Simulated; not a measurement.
# Band structure of CuRhO₂

CuRhO₂, trigonal, space group R3̄m (No. 166); a = 3.044 Å and c = 16.719 Å. The plot shows bands calculated with the LDA functional (a plane-wave cutoff of 420 eV and 12 × 12 × 12 k-points). Dots are the computed points. Zero is the top of the valence band.

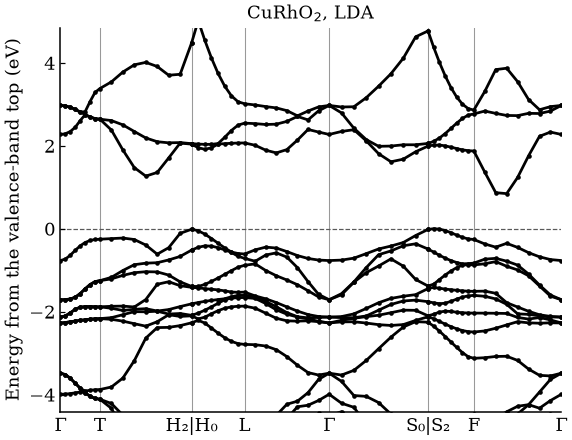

On the lines shown, the highest filled state is between S₂ and F (about 13 % of the way from S₂), the lowest empty one between F and Γ (about 37 % of the way from F). That makes an indirect gap of 0.84 eV. Vertical transitions start at 1.20 eV, between F and Γ (about 37 % of the way from F). Gaps from LDA tend to fall short of measured ones, often by a third or more. The run leaves out spin–orbit coupling, which splits some of these bands by up to a few tenths of an eV.

```
point  highest filled (eV)  lowest empty (eV)  difference (eV)
    Γ                −0.77               2.27             3.04
    T                −0.25               2.64             2.89
   H₂                −0.01               2.04             2.05
   H₀                −0.01               2.04             2.05
    L                −0.61               2.07             2.68
   S₀                −0.02               1.99             2.01
   S₂                −0.02               1.99             2.01
    F                −0.26               1.87             2.13
```

Wall times of the underlying runs (LDA, CuRhO2, 4 atoms, k-mesh 12×12×12, cutoff 420 eV), all on 2 threads of AMD EPYC 9R45 (Zen 5), shared host:

| run | dense mesh | wall time |
| --- | --- | --- |
| cell relaxation | – | 11 s |
| SCF, dense-mesh levels and bands, from a saved state | 18×18×18 | 5.7 s |
